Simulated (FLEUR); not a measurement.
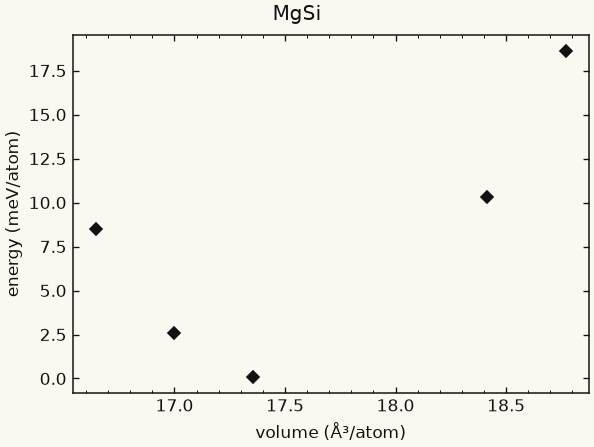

The plot gives the computed energy against volume for MgSi, space group C2/m (No. 12).

Structure:
```cif
data_structure
_symmetry_space_group_name_H-M 'P 1'
_symmetry_Int_Tables_number 1
_cell_length_a 5.5328
_cell_length_b 5.5328
_cell_length_c 4.7757
_cell_angle_alpha 109.476
_cell_angle_beta 109.476
_cell_angle_gamma 31.091
_cell_volume 70.83
loop_
_atom_site_label
_atom_site_type_symbol
_atom_site_fract_x
_atom_site_fract_y
_atom_site_fract_z
_atom_site_occupancy
Si1 Si 0.34752 0.34752 0.15837 1
Si2 Si 0.65248 0.65248 0.84163 1
Mg1 Mg 0.10579 0.10579 0.31405 1
Mg2 Mg 0.89421 0.89421 0.68595 1
```

Calculation (FLEUR MaX-R8.1 (later development tree)): all-electron LAPW DFT, no spin polarisation; energies at scaled volumes of the given cell, shape and fractions fixed, counted from the fit's minimum, third-order Birch-Murnaghan fit. Level: PBEsol.

```csv
setting,value
k mesh,9×9×6
occupations,Fermi–Dirac
smearing width,0.05 eV
potentials,all electron
program settings,"basis FLAPW, kmax 4.47 1/bohr"
```

The points at volume 17.71 Å³/atom and 18.06 Å³/atom are left out of the plot. What values does the calculation give there?

```tsv
volume (Å³/atom)	energy (meV/atom)
17.71	0.79
18.06	4.28
```

Limits of the calculation: shape and atomic fractions are frozen while scaling, which makes layered, chain and framework solids too stiff.
